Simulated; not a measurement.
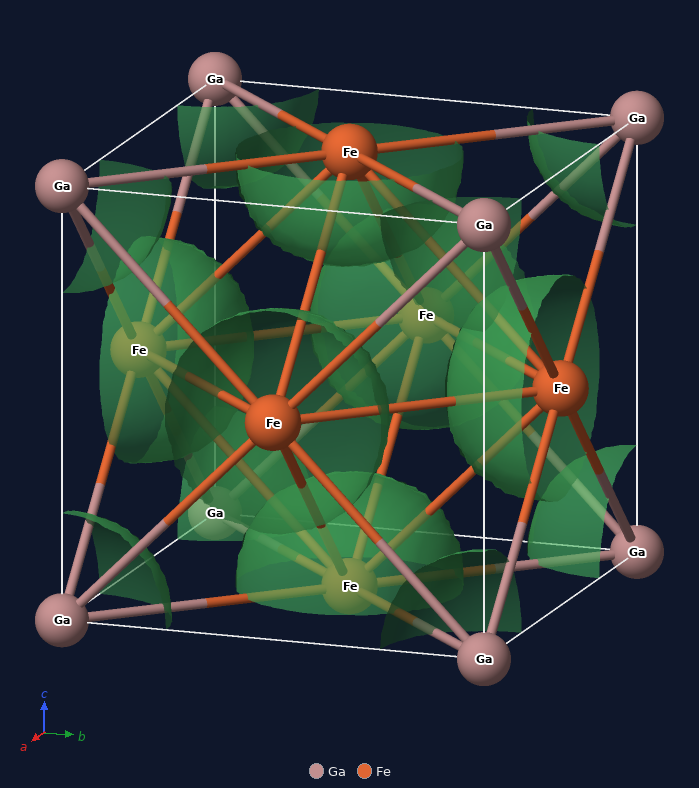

*GaFe3. Isosurface of the valence pseudo-density at 0.5 e/Å³ (green), seen slightly off an axis. Sticks mark near contacts.*

Space group Pm-3m; spin-polarised.

Computed with DFT PBE, scalar-relativistic, plane waves, PAW.

In a PAW calculation such maps are meaningful between the atoms, not at the nuclei.

What does this surface tell about the bonding?

At this value the density breaks into separate islands; it holds about 85 % of the electrons treated as valence (semicore included). It bridges none of the near contacts. It is pinched off along the shortest Ga–Fe (2.58 Å) and Fe–Fe (2.58 Å) contacts. On the grid the lowest density along these lines, outside the cores, is 0.29 e/Å³ (Ga–Fe, 2.58 Å) and 0.31 e/Å³ (Fe–Fe, 2.58 Å).

Does the calculation make it a metal, or give it a gap?

It is metallic or semimetallic at this level of theory: no gap opens.

Which magnetic arrangement did the calculation end in?

Parallel moments (a ferromagnetic arrangement) in this solution; site moments Fe: +2.4 μB (×3) in one cell of 4 atoms, with smaller moments on Ga (up to −0.11 μB).

The PBE cell relaxation behind this (4 atoms in its input) needed 4.4 min (wall time) on 2 threads (processor not recorded). The command was `dft run input.yaml --threads 2 --pin off --max-ram 5120MiB --backend cpu --events-out ev --progress --plain --runs-dir out`. The program was a development build.
